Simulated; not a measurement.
**GaAs: single-point calculation**

- system: GaAs (F-43m, 2 atoms in the cell)
- method: DFT, HSE06, plane waves, PAW, no spin polarisation (unnamed code)

The structure derives from an entry of the Crystallography Open Database. The geometry comes from this level: r2SCAN. Figures and captions count atoms from 1; the log counts them from 0 in places.

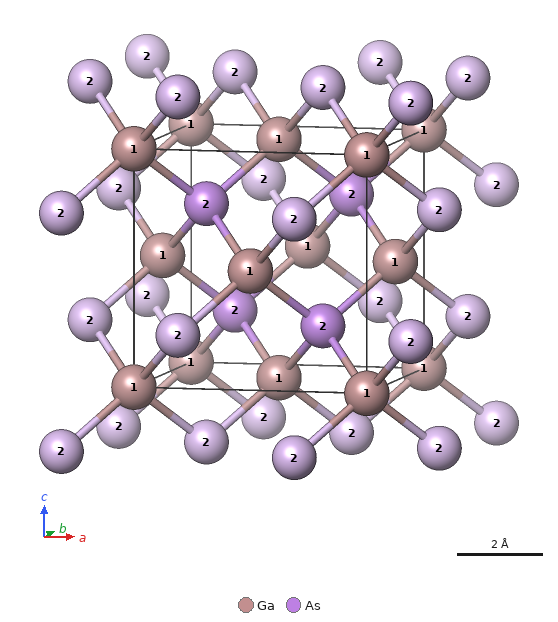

Figure 1. The structure as given in the input (ball-and-stick view of the cell 4 times as large as that of the calculation, set on its symmetry axes, seen slightly off an axis; neighbours outside the cell are drawn fainter; atoms are numbered from 1 in the order of the input). An atom can appear more than once, as a periodic image. Near neighbours in the periodic cell (some may lie outside the picture): Ga has 4 As at 2.45 Å; As has 4 Ga at 2.45 Å.

## Input
```yaml
crystal:
  lattice:
    - [0.0, 2.8330831934, 2.8330831934]
    - [2.8330831934, 0.0, 2.8330831934]
    - [2.8330831934, 2.8330831934, 0.0]
  atoms:
    - { symbol: Ga, position: [0.0, 0.0, 0.0] }
    - { symbol: As, position: [0.25, 0.25, 0.25] }
kpoints:
  mp_grid: { grid: [4, 4, 4] }
  band_path:
    path:
      - [0.0, 0.0, 0.0]
      - [-0.5, -0.5, 0.0]
      - [-0.375, -0.375, 0.25]
      - [-0.375, 0.0, 0.375]
      - [0.0, 0.0, 0.5]
      - [-0.5, -0.25, 0.25]
    npoints: 1
hamiltonian:
  xc: hse06
scf:
  occupations: { method: fixed }
  n_extra_bands: 4
output:
  forces: true
  stress: true
  eigenvalues: true
  write_density: true
  write_potential: true
  elf: true
  volumetric_format: npy
```

Command:
```bash
dft run input.yaml --threads 4 --pin off --max-ram 3686MiB --backend cpu --events-out ev --progress --plain --runs-dir out
```

## The program's output
```
Warning: output.stress: scf.convergence.dr2_threshold = 1e-7 eV (the SCF's general default) is looser than the 2e-10 eV advised for a printed stress (1e-10 eV for each atom of the cell: 2). What an SCF threshold leaves in a stress goes as its square root, and in the free energy as the threshold itself, and one threshold admits the most on a small cell: of the crystals measured, under no hybrid functional and no lock of the moments, on runs that ended without the residual-converged pass, on stresses that held no estimate of that error, the worst erred by over 100 MPa in a component at 1e-7 eV an atom and by under 5 at 1e-10. Set scf.convergence.dr2_threshold to 2e-10 eV or tighter. The threshold is an SCF's pass mark: one that does not reach it within its budget of iterations ends unconverged, or closes short of it on a stop that the run arms, and scf.convergence.dr2_threshold's page says what that costs each kind of run
Warning: output.stress: scf.exx.energy_threshold = 1e-6 eV is looser than the 2e-8 eV advised for a stress under a hybrid functional (1e-8 eV for each atom of the cell: 2). Every SCF of the exchange loop can meet its threshold on dr2 while the loop round them stops early: no threshold on dr2 bounds what that leaves in the stress. Set scf.exx.energy_threshold to 2e-8 eV or tighter. The threshold is the loop's pass mark: a loop that does not reach it within its budget of cycles ends unconverged, and scf.exx.energy_threshold's page has the law
scf.n_extra_bands = 4 over 14 filled bands (N_el = 28.0): the run solves 18 bands
Engine: dft, aarch64-unknown-linux-gnu
Pseudopotentials: kind: paw
Pseudopotential: Ga, paw, valence charge 13, recommended cutoff 420 eV (normal), Ga.paw
Pseudopotential: As, paw, valence charge 15, recommended cutoff 420 eV (normal), As.paw
Functional definition: HSE06
  parameter a = 0.25
  parameter omega = 0.11/bohr
  exchange = pbe_x - a*pbe_x_sr(omega) + a*exact_x_sr(omega)
  correlation = pbe_c
davidson cushion auto → on  (no smearing: the cushion is to keep the highest requested band from converging to the state above it; pin scf.eigensolver.cushion to override)
Crystal: 2 atoms, lattice volume = 45.479 Å³
Basis set: ecut = 420 eV, 893 PW (Γ), exchange–correlation on 54×54×54 points (8 copies of the dense FFT grid, shifted against one another)
Bands: 18, of which v1, the nominal top of the filled ones, is band 14 counted from 1 (13 counted from 0)
Symmetry: 24 space group operations
Space group: F-43m (ITA 216), of the structure as read, at distance tolerance 3.6e-5 Å
k-points: 8 of 64 (time reversal used)
Non-local potential: Ga, projectors of the file, l = 0: 2, l = 1: 2, l = 2: 3, l = 3: 1
Non-local potential: As, projectors of the file, l = 0: 2, l = 1: 2, l = 2: 3, l = 3: 1
PAW form: soft (Blöchl's): semilocal exchange-correlation on the pseudo side does not see the compensation charge
PAW frozen core: Ga, regenerated for the run's functional, and the local potential with it (the file was generated under x = pbe(κ = 0.804, μ = 0.2195149727645171), c = pbe(β = 0.06672455060314922))
PAW frozen core: As, regenerated for the run's functional, and the local potential with it (the file was generated under x = pbe(κ = 0.804, μ = 0.2195149727645171), c = pbe(β = 0.06672455060314922))
PAW one-centre angular grid: Ga, 590 points (default); XC on 64 Gauss nodes
PAW one-centre angular grid: As, 590 points (default); XC on 64 Gauss nodes
Initial density: superposition of atomic densities (neutral atoms: chi_scale 0, normalization atom), corrected by the library's trained network
Initial wavefunctions: pseudopotential atomic-orbital guess
Functional: x = pbe(κ = 0.804, μ = 0.2195149727645171), c = pbe(β = 0.06672455060314922), warm-up for x = pbe(κ = 0.804, μ = 0.2195149727645171) + 0.25 (exact − pbe) at short range (hse, ω = 0.20786987370883472 Å⁻¹), c = pbe(β = 0.06672455060314922); HSE06 as pw.x's `hse` composes it (authors' and Libxc's form: `xc: wpbeh`)
SCF iter   1: F=—  HF=-8639.667690 eV  |F-HF|=—  |Δ(HF+E_count)|=         —  Δρ=1.58e-3  dr2=4.74e-4  ethr=1.77e-3  ⟨swp⟩=5.8  Hψ=580  notcnv=0
preconditioner: auto → none  [insulator: Δε(μ)=0.461 eV  Ē_g=15.384 eV  n_scr=14 (ndim 8)  ℏωp=23.4 eV  f_vac=0.091]
SCF iter   2: F=—  HF=-8639.667862 eV  |F-HF|=—  |Δ(HF+E_count)|=   1.72e-4  Δρ=6.25e-4  dr2=7.93e-5  ethr=1.69e-6  ⟨swp⟩=4.0  Hψ=539  notcnv=0
SCF iter   3: F=-8639.667896 eV  HF=-8639.667902 eV  |F-HF|=5.65e-6  |Δ(HF+E_count)|=   4.00e-5  Δρ=2.28e-4  dr2=1.18e-5  ethr=2.83e-7  ⟨swp⟩=3.0  Hψ=376  notcnv=0
SCF 1 stopped early in 3 iterations: F = -8639.667896 eV  dr2 = 1.18e-5
  greatest PAW one-centre occupation: 0.999 electrons in one spin orbital (limit 2), on the As atom at site 1 (counted from 0), in its partial waves of l = 2
Initial density: handed on by an earlier stage of this run
Initial wavefunctions: those handed on with the density
Functional: x = pbe(κ = 0.804, μ = 0.2195149727645171) + 0.25 (exact − pbe) at short range (hse, ω = 0.20786987370883472 Å⁻¹), c = pbe(β = 0.06672455060314922); HSE06 as pw.x's `hse` composes it (authors' and Libxc's form: `xc: wpbeh`)
Exchange kernel: α = 0.2500, screened, ω = 0.2079 Å⁻¹, Wigner–Seitz truncation, v(0) = 1027.1244 eV·Å³, q-mesh 4×4×4, nearest image of the exchange supercell L = 16.03 Å, pair-density grid 15×15×15, without the augmentation charges, whose exchange is taken in its separable form by FFT convolution over the k-point mesh (sized by the pseudopotential files, 24×24×24 at the most), smooth part of the exact exchange by density-matrix convolution
Frozen-core exchange: fock
SCF iter   1: F=—  HF=-8641.463237 eV  |F-HF|=—  |Δ(HF+E_count)|=         —  Δρ=1.30e-2  dr2=2.97e-2  ethr=4.23e-7  ⟨swp⟩=6.6  Hψ=777  notcnv=0
preconditioner: auto → none  [insulator: Δε(μ)=1.322 eV  Ē_g=18.111 eV  n_scr=14 (ndim 8)  ℏωp=23.4 eV  f_vac=0.093]
SCF iter   2: F=—  HF=-8641.443056 eV  |F-HF|=—  |Δ(HF+E_count)|=   2.02e-2  Δρ=2.89e-3  dr2=2.32e-3  ethr=4.23e-7  ⟨swp⟩=4.2  Hψ=610  notcnv=0
SCF iter   3: F=—  HF=-8641.451636 eV  |F-HF|=—  |Δ(HF+E_count)|=   8.58e-3  Δρ=3.14e-3  dr2=1.47e-3  ethr=4.23e-7  ⟨swp⟩=4.0  Hψ=601  notcnv=0
SCF iter   4: F=—  HF=-8641.451491 eV  |F-HF|=—  |Δ(HF+E_count)|=   1.45e-4  Δρ=1.13e-3  dr2=2.48e-4  ethr=4.23e-7  ⟨swp⟩=4.0  Hψ=478  notcnv=0
iter 5 solved again at ethr=5.17e-9 eV; its pass at ethr=4.23e-7 eV (dr2=1.45e-6 eV) is discarded
SCF iter   5: F=—  HF=-8641.451503 eV  |F-HF|=—  |Δ(HF+E_count)|=   1.23e-5  Δρ=4.12e-5  dr2=1.45e-5  ethr=5.17e-9  ⟨swp⟩=4.0  Hψ=769  notcnv=0
SCF iter   6: F=—  HF=-8641.451690 eV  |F-HF|=—  |Δ(HF+E_count)|=   1.87e-4  Δρ=2.19e-4  dr2=8.63e-6  ethr=5.17e-9  ⟨swp⟩=4.0  Hψ=559  notcnv=0
SCF iter   7: F=-8641.451683 eV  HF=-8641.451683 eV  |F-HF|=2.23e-7  |Δ(HF+E_count)|=   7.08e-6  Δρ=1.72e-5  dr2=2.06e-7  ethr=5.17e-9  ⟨swp⟩=4.0  Hψ=465  notcnv=0
SCF 2 stopped early in 7 iterations: F = -8641.451683 eV  dr2 = 2.06e-7
hybrid outer 1: dexx = +1.020e-2 eV, tail = 6.41e-5 eV
Exchange kernel: α = 0.2500, screened, ω = 0.2079 Å⁻¹, Wigner–Seitz truncation, v(0) = 1027.1244 eV·Å³, q-mesh 4×4×4, nearest image of the exchange supercell L = 16.03 Å, pair-density grid 15×15×15, without the augmentation charges, whose exchange is taken in its separable form by FFT convolution over the k-point mesh (sized by the pseudopotential files, 24×24×24 at the most), smooth part of the exact exchange by density-matrix convolution
Frozen-core exchange: fock
SCF iter   1: F=—  HF=-8641.451776 eV  |F-HF|=—  |Δ(HF+E_count)|=         —  Δρ=6.96e-5  dr2=2.12e-6  ethr=1.14e-6  ⟨swp⟩=2.8  Hψ=334  notcnv=0
preconditioner: auto → none  [insulator: Δε(μ)=1.416 eV  Ē_g=17.932 eV  n_scr=14 (ndim 8)  ℏωp=23.4 eV  f_vac=0.090]
SCF iter   2: F=—  HF=-8641.451777 eV  |F-HF|=—  |Δ(HF+E_count)|=   7.58e-7  Δρ=2.74e-5  dr2=2.96e-7  ethr=6.00e-9  ⟨swp⟩=4.0  Hψ=566  notcnv=0
SCF iter   3: F=—  HF=-8641.451777 eV  |F-HF|=—  |Δ(HF+E_count)|=   7.32e-7  Δρ=1.60e-5  dr2=1.25e-7  ethr=5.91e-10  ⟨swp⟩=3.9  Hψ=473  notcnv=0
SCF iter   4: F=—  HF=-8641.451777 eV  |F-HF|=—  |Δ(HF+E_count)|=   2.65e-8  Δρ=1.65e-6  dr2=3.04e-9  ethr=3.91e-10  ⟨swp⟩=3.0  Hψ=369  notcnv=0
SCF iter   5: F=-8641.451777 eV  HF=-8641.451777 eV  |F-HF|=4.61e-9  |Δ(HF+E_count)|=   7.24e-9  Δρ=8.03e-7  dr2=2.00e-9  ethr=3.56e-12  ⟨swp⟩=4.0  Hψ=530  notcnv=0
SCF 3 converged in 5 iterations: F = -8641.451777 eV  dr2 = 2.00e-9
  Residual-converged pass: ⟨swp⟩=2.0  Hψ=198  notcnv=0  max |occ|·‖R‖ = 2.4e-6 eV (tolerance 2.4e-6 eV)  dr2=2.00e-9  dr2_onsite=6.95e-9  max |Δocc| = 0.0e0
```

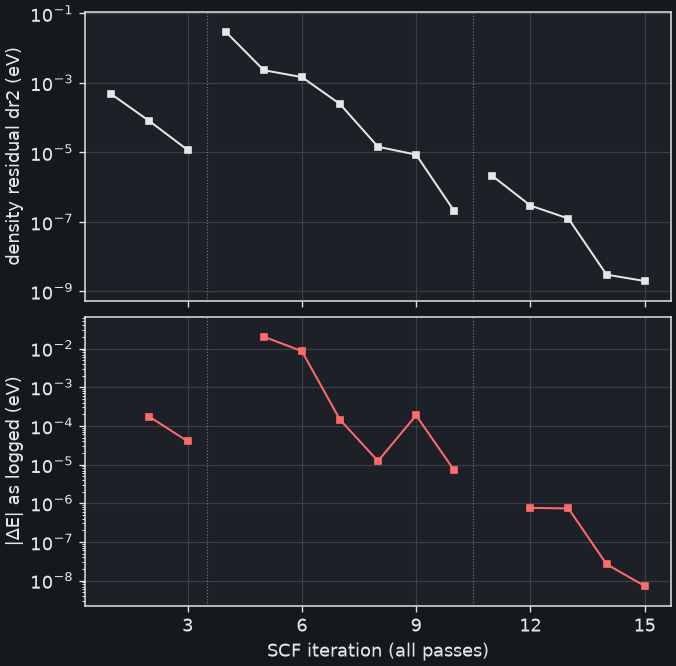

Figure 2. Convergence of the self-consistent field: density residual dr2 and size of the energy change against the SCF iteration. The run starts with a semilocal functional; after that each stretch between dotted lines is one SCF of the hybrid functional between two exact rebuilds of the exchange operator by the outer loop. Early passes are stopped at a loose threshold. The passes take 3, 7 and 5 iterations.

```
hybrid outer 2: dexx = +9.367e-7 eV, tail = 4.71e-8 eV, Δε = 2.88e-3 eV (about 1.21e-4 eV left of the loop's levels)
NSCF: frozen V_eff on 6 k-points
hybrid SCF converged: 2 outer / 12 inner (+3 warm-up), last move |dexx| = 9.37e-7 eV, tail = 4.71e-8 eV
Stability not checked: this state was not tested for a lower state beside it, because the functional holds exact exchange (a hybrid, or Hartree-Fock), whose exchange loop this test does not read (fock_operator; see scf.lower_state_search)
Free energy (F): -8641.451777 eV
Frozen-core exchange: fock
Harris-Foulkes:  -8641.451777 eV  (|F-HF|=4.61e-9)
Internal energy: -8641.451777 eV  (E = F + TS)
E sigma→0 (E₀):  -8641.451777 eV
Fermi energy:    7.701245 eV
--- Per-component energies (eV) ---
  E_band       = -388.544800
  E_kinetic    = 217.910839
  E_local      = -3930.946533  (includes V_loc(G=0)·N_el)
  E_nonlocal   = -244.351624
  E_hartree    = 1984.772640
  E_xc         = -119.236206
  E_vxc        = -109.836916  (∫ρ·V_xc dr)
  E_exx        = -109.393403  (= α·E_x^exact, valence–valence)
  E_paw        = -3746.769165  (= ΣΔE_a)
  E_vpaw       = -72.079246  (= ΣTr[D̂ρ^β])
  E_aug_tail   = -0.000132  (compensation charges beyond the density's cutoff)
  E_ewald      = -2692.790194
  E_core_change = -0.647998  (= ΣΔE_core)
  E_smearing   = -0.000000  (= −TS)
  E_closure    = 0.000000  (closes the sum)
  Σ components = -8641.451777   (vs F -8641.451777, Δ=0.00e0)
--- Forces (eV/Å), atoms counted from 1 ---
  atom   1  Ga     0.00000000    -0.00000000     0.00000000
  atom   2  As    -0.00000000    -0.00000000    -0.00000000
  max |Σ_I F_I| component: 2.36e-16 eV/Å
--- Stress (GPa, compression-positive) ---
        0.919060      -0.000000      -0.000000
       -0.000000       0.919060       0.000000
       -0.000000       0.000000       0.919060
  P = ⅓ Tr σ = 0.9191 GPa (9.191 kbar)
--- Band table (eV; the first three rows and the last of 8) ---
  k-point 0: bands = ["-30.7700", "-30.7700", "-30.7700", "-30.7588", "-30.7588", "-9.7354", "-9.7354", "-9.7354", "-9.6559", "-9.6559", "-6.1765", "7.7012", "7.7012", "7.7012", "9.1185", "12.2395", "12.2395", "12.2395"]
  k-point 1: bands = ["-30.7699", "-30.7696", "-30.7696", "-30.7587", "-30.7587", "-9.7607", "-9.7253", "-9.7253", "-9.6559", "-9.6559", "-5.4353", "3.3370", "6.9857", "6.9857", "9.9616", "13.1517", "13.1517", "14.6169"]
  k-point 2: bands = ["-30.7697", "-30.7693", "-30.7693", "-30.7586", "-30.7586", "-9.7848", "-9.7174", "-9.7174", "-9.6537", "-9.6537", "-4.2706", "0.5402", "6.4793", "6.4793", "9.4755", "13.1608", "13.1608", "16.3449"]
  k-point 7: bands = ["-30.7697", "-30.7693", "-30.7684", "-30.7589", "-30.7583", "-9.8016", "-9.7077", "-9.6951", "-9.6660", "-9.6529", "-3.3928", "0.5728", "3.9116", "4.1449", "13.1643", "13.3127", "14.0733", "14.5660"]
```

## File bands.tsv
```
# k_distance	band_0	band_1	band_2	band_3	band_4	band_5	band_6	band_7	band_8	band_9	band_10	band_11	band_12	band_13	band_14	band_15	band_16	band_17
# fermi_ev = 7.701245
# lock_threshold_ev = 1e-6
# [0, 0, 0] at k_distance = 0.000000
# [-0.5, -0.5, 0] at k_distance = 1.108895
# [-0.375, -0.375, 0.25] at k_distance = 1.500949
# [-0.375, 0, 0.375] at k_distance = 2.180006
# [0, 0, 0.5] at k_distance = 2.859063
# [-0.5, -0.25, 0.25] at k_distance = 3.643170
# levels_relative_to = fermi_ev
# free_energy_ev = -8641.451777
# largest_residual_norms_ev = 1.745e-4 1.825e-4 2.571e-4 9.794e-5 1.718e-4 7.291e-4 7.956e-4 8.112e-4 7.171e-4 1.153e-3 2.668e-4 3.718e-4 6.311e-4 5.777e-4 5.203e-4 7.458e-4 1.068e-3 1.024e-3
0.000000	-38.471275	-38.471275	-38.471275	-38.460090	-38.460090	-17.436646	-17.436646	-17.436646	-17.357135	-17.357135	-13.877715	0.000000	0.000000	0.000000	1.417300	4.538244	4.538244	4.538244
1.108895	-38.471923	-38.469651	-38.469651	-38.460406	-38.459238	-17.515222	-17.393481	-17.393481	-17.378342	-17.346983	-11.151780	-7.347050	-2.881988	-2.881988	2.090830	2.350893	11.481080	11.481080
1.500949	-38.471371	-38.470019	-38.469898	-38.460170	-38.459457	-17.504503	-17.404212	-17.399463	-17.369340	-17.352035	-11.196982	-7.130973	-4.131201	-2.423086	2.655835	5.500844	9.066734	9.168519
2.180006	-38.471371	-38.470019	-38.469898	-38.460170	-38.459457	-17.504503	-17.404212	-17.399463	-17.369340	-17.352035	-11.196982	-7.130973	-4.131201	-2.423086	2.655835	5.500844	9.066734	9.168519
2.859063	-38.470926	-38.470510	-38.470510	-38.459825	-38.459825	-17.486043	-17.418678	-17.418678	-17.354896	-17.354896	-11.971802	-7.161041	-1.221991	-1.221991	1.774241	5.459576	5.459576	8.643686
3.643170	-38.470994	-38.470589	-38.469641	-38.460114	-38.459512	-17.502889	-17.408941	-17.396378	-17.367259	-17.354158	-11.094073	-7.128402	-3.789614	-3.556305	5.463026	5.611480	6.372102	6.864720
```

## File rho_z.tsv
```
# z_ang	rho[e/angstrom^3]
# format = dft-planar-average/11
# lattice	0.000000000	2.833083193	2.833083193
# lattice	2.833083193	0.000000000	2.833083193
# lattice	2.833083193	2.833083193	0.000000000
# sites	2
# site	31	0.000000000	0.000000000	0.000000000
# site	33	1.416541597	1.416541597	1.416541597
0.000000	1.404557e0
0.148392	1.296874e0
0.296784	1.036500e0
0.445176	8.803734e-1
0.593568	9.375208e-1
0.741960	1.136869e0
0.890352	1.318884e0
1.038744	1.338432e0
1.187136	1.157021e0
1.335528	8.580290e-1
1.483920	5.668526e-1
1.632312	3.592055e-1
1.780704	2.394568e-1
1.929096	1.774556e-1
2.077488	1.438497e-1
2.225880	1.226576e-1
2.374272	1.083701e-1
2.522664	9.967778e-2
2.671056	9.683623e-2
2.819448	1.004602e-1
2.967841	1.127269e-1
3.116233	1.379684e-1
3.264625	1.862909e-1
3.413017	2.858891e-1
3.561409	4.882832e-1
3.709801	8.258981e-1
3.858193	1.206229e0
```

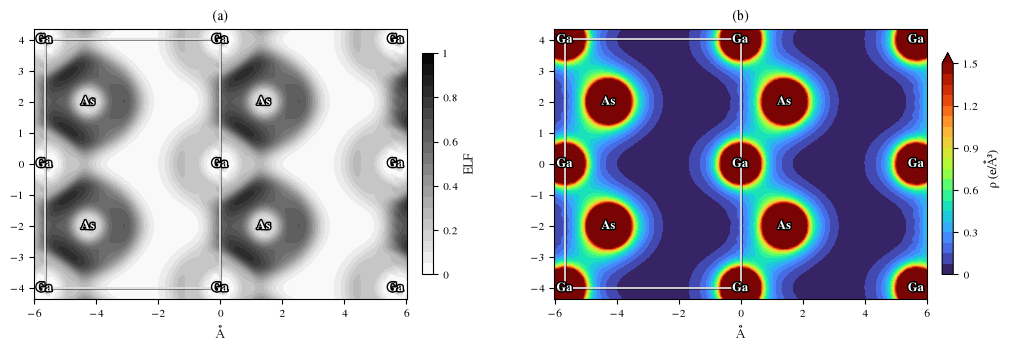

Figure 3. (a) ELF; (b) valence charge density (pseudo) on the (011) plane of the conventional cell. Atoms in the plane: Ga and As. Away from the nuclei the density in this plane falls to 0.01 e/Å³ at its lowest. The strong features right at Ga lie inside the PAW spheres (semicore, d or f shells) and say nothing about bonding. In a PAW calculation such maps are meaningful between the atoms, not at the nuclei.

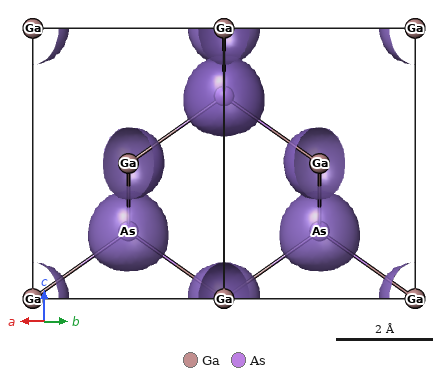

Figure 4. Isosurface of the valence pseudo-density at 0.8 e/Å³ (purple), seen along [110]. Sticks mark near contacts. The outline is the cell set on symmetry axes. At this value the density breaks into separate islands; it holds about 75 % of the electrons treated as valence (semicore included). It is pinched off along the Ga–As (2.45 Å) contacts. On the grid the lowest density along these lines, outside the cores, is 0.48 e/Å³ (Ga–As, 2.45 Å).

## Results in brief

- outcome: converged
- space group (tolerance 0.01 Å): F-43m (216)
- electrons treated: 28
- free energy: −8641.4518 eV
- Fermi energy: 7.701 eV
- gap on the k-point mesh: 1.42 eV
- pressure: 0.92 GPa
- largest force (length of the vector): under 0.001 eV/Å
- hardware: 4 threads of Arm Neoverse V2, 24 GiB of memory available, shared host
- wall time: 11 s (CPU time 39 s)
- peak memory: 0.71 GiB

Warnings of the run: the exchange loop's threshold is looser than advised for the stress; the SCF threshold is looser than advised for the printed stress.
